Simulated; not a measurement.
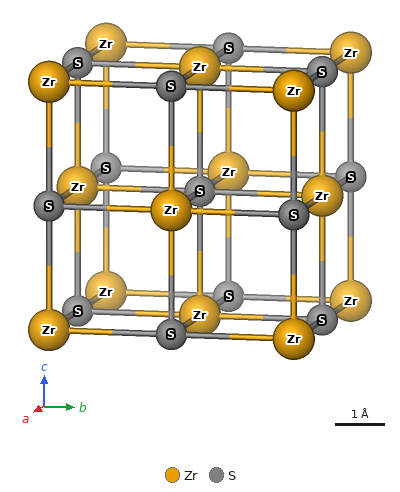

The structure as given in the input (ball-and-stick view of the cell 4 times as large as that of the calculation, set on its symmetry axes, seen slightly off an axis). Near neighbours in the crystal (not all of them lie inside the picture): Zr has 6 S at 2.61 Å; S has 6 Zr at 2.61 Å.

**Elastic-constant calculation, with input and output: ZrS (part 1 of 2)**

ZrS (Fm-3m, 2 atoms in the cell), computed with DFT, r2SCAN, PAW with the program's default frozen-core files, scalar-relativistic; elastic constants from stresses of strained cells, no spin polarisation.

The structure derives from an entry of the Crystallography Open Database. It belongs to a series of runs on one base structure; here: PAW files in place of LAPW.

Output:
```
Engine: dft, aarch64-unknown-linux-gnu
Pseudopotentials: kind: paw
Pseudopotential: Zr, paw, valence charge 12, recommended cutoff 500 eV (meta_gga), Zr.paw
Pseudopotential: S, paw, valence charge 6, recommended cutoff 500 eV (meta_gga), S.paw
Functional definition: r2SCAN
  parameter k0 = 0.174
  parameter k1 = 0.065
  parameter a1 = 4.9479
  exchange = r2scan_x(k0 = k0, k1 = k1, a1 = a1)
  correlation = r2scan_c
Crystal: 2 atoms, lattice volume = 35.675 Å³
Basis set: ecut = 500 eV, 893 PW (Γ), exchange–correlation on 120×120×120 points (64 copies of the dense FFT grid, shifted against one another)
Bands: 13, of which v1, the nominal top of the filled ones, is band 9 counted from 1 (8 counted from 0)
Symmetry: 48 space group operations
Space group: Fm-3m (ITA 225), of the structure as read, at distance tolerance 3.3e-5 Å
k-points: 104 of 2744
Non-local potential: Zr, projectors of the file, l = 0: 3, l = 1: 2, l = 2: 2, l = 3: 2
Non-local potential: S, projectors of the file, l = 0: 2, l = 1: 2, l = 2: 2
PAW form: soft (Blöchl's): semilocal exchange-correlation on the pseudo side does not see the compensation charge
PAW frozen core: Zr, regenerated for the run's functional (the file was generated under x = pbe(κ = 0.804, μ = 0.2195149727645171), c = pbe(β = 0.06672455060314922))
PAW frozen core: S, regenerated for the run's functional (the file was generated under x = pbe(κ = 0.804, μ = 0.2195149727645171), c = pbe(β = 0.06672455060314922))
PAW one-centre angular grid: Zr, 590 points (default); XC on 160 Gauss nodes
PAW one-centre angular grid: S, 302 points (default); XC on 160 Gauss nodes
Initial density: superposition of atomic densities (neutral atoms: chi_scale 0, normalization atom), corrected by the library's trained network
Initial wavefunctions: pseudopotential atomic-orbital guess
Functional: x = r2scan, c = r2scan; τ floored in thin density (d = 2e-4 eV/Å³)
SCF iter   1: F=—  HF=-5103.918469 eV  |F-HF|=—  |Δ(HF+E_count)|=         —  Δρ=7.26e-3  dr2=1.79e-2  dr2_τ=1.74e-2  ethr=1.77e-3  ⟨swp⟩=5.2  Hψ=17971  notcnv=0  defer=14
automatic band count: the SCF goes on with 17 bands, as 13 were too few: the levels above may hold too much charge
preconditioner: auto → Kerker (q_TF=auto, 2.434 Å⁻¹)  [metal: Δε(μ)=0.049 eV  Ē_g=12.311 eV  σ=0.080 eV  W_gap=0.15  n_scr=14 (ndim 8)  ℏωp=19.7 eV  f_vac=0.000  D(μ)=1.33/eV (n_scr^D=14)]
SCF iter   2: F=—  HF=-5103.986950 eV  |F-HF|=—  |Δ(HF+E_count)|=   6.85e-2  Δρ=4.89e-3  dr2=8.36e-3  dr2_τ=1.55e-4  ethr=9.94e-5  ⟨swp⟩=2.0  Hψ=3836  notcnv=0  defer=128
SCF iter   3: F=—  HF=-5103.986705 eV  |F-HF|=—  |Δ(HF+E_count)|=   2.45e-4  Δρ=1.30e-3  dr2=7.89e-4  dr2_τ=1.60e-4  ethr=4.64e-5  ⟨swp⟩=2.5  Hψ=3075  notcnv=0  defer=128
SCF iter   4: F=—  HF=-5103.986620 eV  |F-HF|=—  |Δ(HF+E_count)|=   8.48e-5  Δρ=3.58e-4  dr2=2.63e-5  dr2_τ=1.89e-6  ethr=4.38e-6  ⟨swp⟩=2.3  Hψ=2201  notcnv=0  defer=128
SCF iter   5: F=—  HF=-5103.986642 eV  |F-HF|=—  |Δ(HF+E_count)|=   2.22e-5  Δρ=9.04e-5  dr2=2.74e-6  dr2_τ=1.51e-7  ethr=1.46e-7  ⟨swp⟩=2.2  Hψ=2379  notcnv=0  defer=128
SCF iter   6: F=—  HF=-5103.986647 eV  |F-HF|=—  |Δ(HF+E_count)|=   4.33e-6  Δρ=2.05e-5  dr2=1.97e-7  dr2_τ=2.75e-9  ethr=1.52e-8  ⟨swp⟩=2.0  Hψ=2133  notcnv=0  defer=128
SCF iter   7: F=—  HF=-5103.986647 eV  |F-HF|=—  |Δ(HF+E_count)|=   2.43e-7  Δρ=5.89e-6  dr2=1.44e-8  dr2_τ=5.45e-10  ethr=1.10e-9  ⟨swp⟩=2.0  Hψ=2195  notcnv=0  defer=128
SCF iter   8: F=—  HF=-5103.986647 eV  |F-HF|=—  |Δ(HF+E_count)|=   6.94e-9  Δρ=1.05e-6  dr2=4.15e-10  dr2_τ=2.21e-11  ethr=8.01e-11  ⟨swp⟩=2.2  Hψ=2234  notcnv=0  defer=128
SCF iter   9: F=—  HF=-5103.986647 eV  |F-HF|=—  |Δ(HF+E_count)|=  3.09e-10  Δρ=3.05e-7  dr2=4.47e-11  dr2_τ=2.11e-12  ethr=2.31e-12  ⟨swp⟩=2.3  Hψ=2601  notcnv=0  defer=128
SCF iter  10: F=—  HF=-5103.986647 eV  |F-HF|=—  |Δ(HF+E_count)|=  1.55e-11  Δρ=2.83e-8  dr2=3.02e-13  dr2_τ=9.89e-15  ethr=2.48e-13 (applied; sched 1.00e-12)  ⟨swp⟩=2.0  Hψ=2187  notcnv=0  defer=128
SCF iter  11: F=-5103.986647 eV  HF=-5103.986647 eV  |F-HF|=1.82e-12  |Δ(HF+E_count)|=  4.55e-12  Δρ=3.20e-9  dr2=2.10e-15  dr2_τ=5.64e-16  ethr=1.00e-12  ⟨swp⟩=7.9  Hψ=6949  notcnv=0
SCF 1 converged in 11 iterations: F = -5103.986647 eV  dr2 = 2.10e-15
  greatest PAW one-centre occupation: 0.989 electrons in one spin orbital (limit 2), on the Zr atom at site 0 (counted from 0), in its partial waves of l = 0
Bands: 17, of which v1, the nominal top of the filled ones, is band 9 counted from 1 (8 counted from 0)
Initial density: handed on by an earlier stage of this run
Initial wavefunctions: those handed on with the density
iter 1 solved again at ethr=1.00e-12 eV; its pass at ethr=3.10e-3 eV (dr2=4.07e-15 eV) is discarded
SCF iter   1: F=—  HF=-5103.986647 eV  |F-HF|=—  |Δ(HF+E_count)|=         —  Δρ=3.24e-9  dr2=2.21e-15  dr2_τ=5.66e-16  ethr=1.00e-12  ⟨swp⟩=1.4  Hψ=8793  notcnv=0
preconditioner: auto → Kerker (q_TF=auto, 2.434 Å⁻¹)  [metal: Δε(μ)=0.013 eV  Ē_g=12.220 eV  σ=0.080 eV  W_gap=0.04  n_scr=14 (ndim 8)  ℏωp=19.7 eV  f_vac=0.000  D(μ)=1.37/eV (n_scr^D=14)]
SCF iter   2: F=-5103.986647 eV  HF=-5103.986647 eV  |F-HF|=1.82e-12  |Δ(HF+E_count)|=  9.09e-13  Δρ=1.89e-9  dr2=5.66e-16  dr2_τ=8.08e-17  ethr=1.00e-12  ⟨swp⟩=4.3  Hψ=5110  notcnv=0
SCF 2 converged in 2 iterations: F = -5103.986647 eV  dr2 = 5.66e-16
Crystal: 2 atoms, lattice volume = 35.461 Å³
Symmetry: 16 space group operations
k-points: 244 of 2744
iter 1 solved again at ethr=1.32e-6 eV; its pass at ethr=3.10e-3 eV (dr2=2.38e-4 eV) is discarded
SCF iter   1: F=—  HF=-5103.984276 eV  |F-HF|=—  |Δ(HF+E_count)|=         —  Δρ=8.16e-4  dr2=2.95e-4  dr2_τ=6.76e-4  ethr=1.32e-6  ⟨swp⟩=2.0  Hψ=23734  notcnv=0  defer=217
preconditioner: auto → Kerker (q_TF=auto, 2.437 Å⁻¹)  [metal: Δε(μ)=0.010 eV  Ē_g=12.269 eV  σ=0.080 eV  W_gap=0.03  n_scr=14 (ndim 8)  ℏωp=19.7 eV  f_vac=0.000  D(μ)=1.36/eV (n_scr^D=14)]
SCF iter   2: F=—  HF=-5103.985384 eV  |F-HF|=—  |Δ(HF+E_count)|=   1.11e-3  Δρ=4.61e-4  dr2=8.64e-5  dr2_τ=2.38e-6  ethr=1.32e-6  ⟨swp⟩=2.0  Hψ=5880  notcnv=0  defer=217
SCF iter   3: F=—  HF=-5103.985360 eV  |F-HF|=—  |Δ(HF+E_count)|=   2.41e-5  Δρ=1.30e-4  dr2=7.99e-6  dr2_τ=1.07e-6  ethr=4.80e-7  ⟨swp⟩=2.2  Hψ=4991  notcnv=0  defer=217
SCF iter   4: F=—  HF=-5103.985360 eV  |F-HF|=—  |Δ(HF+E_count)|=   6.06e-8  Δρ=6.91e-5  dr2=1.50e-6  dr2_τ=5.96e-8  ethr=4.44e-8  ⟨swp⟩=2.1  Hψ=5053  notcnv=0  defer=217
SCF iter   5: F=—  HF=-5103.985361 eV  |F-HF|=—  |Δ(HF+E_count)|=   6.79e-7  Δρ=1.91e-5  dr2=1.10e-7  dr2_τ=6.59e-9  ethr=8.33e-9  ⟨swp⟩=2.7  Hψ=6025  notcnv=0  defer=217
SCF iter   6: F=—  HF=-5103.985361 eV  |F-HF|=—  |Δ(HF+E_count)|=   7.26e-8  Δρ=3.65e-6  dr2=4.70e-9  dr2_τ=1.30e-10  ethr=6.11e-10  ⟨swp⟩=2.2  Hψ=5225  notcnv=0  defer=217
SCF iter   7: F=—  HF=-5103.985361 eV  |F-HF|=—  |Δ(HF+E_count)|=   4.66e-9  Δρ=6.60e-7  dr2=1.58e-10  dr2_τ=5.42e-12  ethr=2.61e-11  ⟨swp⟩=2.1  Hψ=5342  notcnv=0  defer=217
SCF iter   8: F=—  HF=-5103.985361 eV  |F-HF|=—  |Δ(HF+E_count)|=  1.30e-10  Δρ=1.35e-7  dr2=7.31e-12  dr2_τ=3.04e-13  ethr=8.79e-13 (applied; sched 1.00e-12)  ⟨swp⟩=2.3  Hψ=5583  notcnv=0  defer=218
SCF iter   9: F=—  HF=-5103.985361 eV  |F-HF|=—  |Δ(HF+E_count)|=  4.55e-12  Δρ=3.76e-8  dr2=5.64e-13  dr2_τ=1.38e-14  ethr=4.06e-14 (applied; sched 1.00e-12)  ⟨swp⟩=2.3  Hψ=5460  notcnv=0  defer=291
SCF iter  10: F=-5103.985361 eV  HF=-5103.985361 eV  |F-HF|=0.00e0  |Δ(HF+E_count)|=  1.82e-12  Δρ=7.39e-9  dr2=1.30e-14  dr2_τ=7.52e-16  ethr=1.00e-12  ⟨swp⟩=4.2  Hψ=11888  notcnv=0
SCF 3 converged in 10 iterations: F = -5103.985361 eV  dr2 = 1.30e-14
Crystal: 2 atoms, lattice volume = 35.889 Å³
Basis set: ecut = 500 eV, 909 PW (Γ), exchange–correlation on 120×120×120 points (64 copies of the dense FFT grid, shifted against one another)
iter 1 solved again at ethr=2.64e-9 eV; its pass at ethr=3.10e-3 eV (dr2=4.75e-7 eV) is discarded
SCF iter   1: F=—  HF=-5103.985345 eV  |F-HF|=—  |Δ(HF+E_count)|=         —  Δρ=3.66e-5  dr2=4.70e-7  dr2_τ=2.47e-7  ethr=2.64e-9  ⟨swp⟩=2.0  Hψ=22288  notcnv=0  defer=223
preconditioner: auto → Kerker (q_TF=auto, 2.432 Å⁻¹)  [metal: Δε(μ)=0.005 eV  Ē_g=12.174 eV  σ=0.080 eV  W_gap=0.02  n_scr=14 (ndim 8)  ℏωp=19.6 eV  f_vac=0.000  D(μ)=1.38/eV (n_scr^D=14)]
SCF iter   2: F=—  HF=-5103.985346 eV  |F-HF|=—  |Δ(HF+E_count)|=   1.47e-6  Δρ=1.99e-5  dr2=1.46e-7  dr2_τ=1.14e-8  ethr=2.61e-9  ⟨swp⟩=2.1  Hψ=5411  notcnv=0  defer=223
SCF iter   3: F=—  HF=-5103.985346 eV  |F-HF|=—  |Δ(HF+E_count)|=   3.02e-7  Δρ=5.53e-6  dr2=1.28e-8  dr2_τ=1.70e-9  ethr=8.13e-10  ⟨swp⟩=2.5  Hψ=5098  notcnv=0  defer=223
SCF iter   4: F=—  HF=-5103.985346 eV  |F-HF|=—  |Δ(HF+E_count)|=  6.64e-11  Δρ=3.29e-6  dr2=3.48e-9  dr2_τ=1.59e-10  ethr=7.13e-11  ⟨swp⟩=1.3  Hψ=4252  notcnv=0  defer=223
SCF iter   5: F=—  HF=-5103.985346 eV  |F-HF|=—  |Δ(HF+E_count)|=   3.25e-9  Δρ=7.18e-7  dr2=1.34e-10  dr2_τ=8.58e-12  ethr=1.93e-11  ⟨swp⟩=2.5  Hψ=5705  notcnv=0  defer=223
SCF iter   6: F=—  HF=-5103.985346 eV  |F-HF|=—  |Δ(HF+E_count)|=  1.39e-10  Δρ=1.20e-7  dr2=5.42e-12  dr2_τ=1.21e-13  ethr=7.46e-13 (applied; sched 1.00e-12)  ⟨swp⟩=2.4  Hψ=5515  notcnv=0  defer=244
SCF iter   7: F=—  HF=-5103.985346 eV  |F-HF|=—  |Δ(HF+E_count)|=  9.09e-12  Δρ=2.78e-8  dr2=1.60e-13  dr2_τ=1.38e-14  ethr=3.01e-14 (applied; sched 1.00e-12)  ⟨swp⟩=2.7  Hψ=6466  notcnv=0  defer=276
SCF iter   8: F=-5103.985346 eV  HF=-5103.985346 eV  |F-HF|=9.09e-13  |Δ(HF+E_count)|=  1.82e-12  Δρ=6.72e-9  dr2=1.23e-14  dr2_τ=7.12e-16  ethr=1.00e-12  ⟨swp⟩=4.0  Hψ=11691  notcnv=0
SCF 4 converged in 8 iterations: F = -5103.985346 eV  dr2 = 1.23e-14
Crystal: 2 atoms, lattice volume = 35.782 Å³
SCF iter   1: F=—  HF=-5103.986307 eV  |F-HF|=—  |Δ(HF+E_count)|=         —  Δρ=5.01e-6  dr2=1.71e-10  dr2_τ=3.73e-11  ethr=1.00e-12  ⟨swp⟩=8.1  Hψ=25859  notcnv=0  defer=203
preconditioner: auto → Kerker (q_TF=auto, 2.433 Å⁻¹)  [metal: Δε(μ)=0.005 eV  Ē_g=12.199 eV  σ=0.080 eV  W_gap=0.01  n_scr=14 (ndim 8)  ℏωp=19.6 eV  f_vac=0.000  D(μ)=1.37/eV (n_scr^D=14)]
SCF iter   2: F=—  HF=-5103.986308 eV  |F-HF|=—  |Δ(HF+E_count)|=   7.78e-8  Δρ=2.53e-6  dr2=4.50e-11  dr2_τ=5.99e-10  ethr=9.48e-13 (applied; sched 1.00e-12)  ⟨swp⟩=2.0  Hψ=7223  notcnv=0  defer=209
SCF iter   3: F=—  HF=-5103.986308 eV  |F-HF|=—  |Δ(HF+E_count)|=   2.99e-8  Δρ=4.85e-8  dr2=5.39e-13  dr2_τ=8.55e-14  ethr=2.50e-13 (applied; sched 1.00e-12)  ⟨swp⟩=2.0  Hψ=5919  notcnv=0  defer=250
SCF iter   4: F=—  HF=-5103.986308 eV  |F-HF|=—  |Δ(HF+E_count)|=  9.09e-13  Δρ=1.92e-8  dr2=1.03e-13  dr2_τ=3.42e-15  ethr=1.00e-12  ⟨swp⟩=4.0  Hψ=11839  notcnv=0
SCF iter   5: F=-5103.986308 eV  HF=-5103.986308 eV  |F-HF|=9.09e-13  |Δ(HF+E_count)|=  9.09e-13  Δρ=4.28e-9  dr2=6.01e-15  dr2_τ=5.64e-16  ethr=1.00e-12  ⟨swp⟩=4.0  Hψ=10608  notcnv=0
SCF 5 converged in 5 iterations: F = -5103.986308 eV  dr2 = 6.01e-15
Crystal: 2 atoms, lattice volume = 35.568 Å³
SCF iter   1: F=—  HF=-5103.986342 eV  |F-HF|=—  |Δ(HF+E_count)|=         —  Δρ=2.00e-6  dr2=3.87e-11  dr2_τ=4.09e-11  ethr=1.00e-12  ⟨swp⟩=7.5  Hψ=25403  notcnv=0  defer=199
preconditioner: auto → Kerker (q_TF=auto, 2.436 Å⁻¹)  [metal: Δε(μ)=0.004 eV  Ē_g=12.244 eV  σ=0.080 eV  W_gap=0.01  n_scr=14 (ndim 8)  ℏωp=19.7 eV  f_vac=0.000  D(μ)=1.36/eV (n_scr^D=14)]
SCF iter   2: F=—  HF=-5103.986342 eV  |F-HF|=—  |Δ(HF+E_count)|=   9.54e-9  Δρ=1.02e-6  dr2=1.10e-11  dr2_τ=1.00e-10  ethr=2.15e-13 (applied; sched 1.00e-12)  ⟨swp⟩=2.3  Hψ=7678  notcnv=0  defer=235
SCF iter   3: F=—  HF=-5103.986342 eV  |F-HF|=—  |Δ(HF+E_count)|=   3.71e-9  Δρ=3.17e-8  dr2=1.60e-13  dr2_τ=4.39e-14  ethr=6.13e-14 (applied; sched 1.00e-12)  ⟨swp⟩=2.0  Hψ=5846  notcnv=0  defer=272
SCF iter   4: F=-5103.986342 eV  HF=-5103.986342 eV  |F-HF|=2.73e-12  |Δ(HF+E_count)|=  9.09e-13  Δρ=8.53e-9  dr2=2.14e-14  dr2_τ=2.61e-15  ethr=1.00e-12  ⟨swp⟩=4.0  Hψ=11897  notcnv=0
SCF 6 converged in 4 iterations: F = -5103.986342 eV  dr2 = 2.14e-14
Basis set: ecut = 500 eV, 901 PW (Γ), exchange–correlation on 120×120×120 points (64 copies of the dense FFT grid, shifted against one another)
Symmetry: 8 space group operations
k-points: 428 of 2744
iter 1 solved again at ethr=4.38e-7 eV; its pass at ethr=3.10e-3 eV (dr2=7.88e-5 eV) is discarded
```

The r2SCAN elastic-constant run behind this (2 atoms in its input) took 2.6 min on one thread of Arm Neoverse V2, with a peak memory of 0.69 GiB. Command: `dft run input.yaml --threads 1 --pin off --max-ram 2560MiB --backend cpu --events-out ev --progress --plain --runs-dir out`. The host was shared, and the program was a development build.
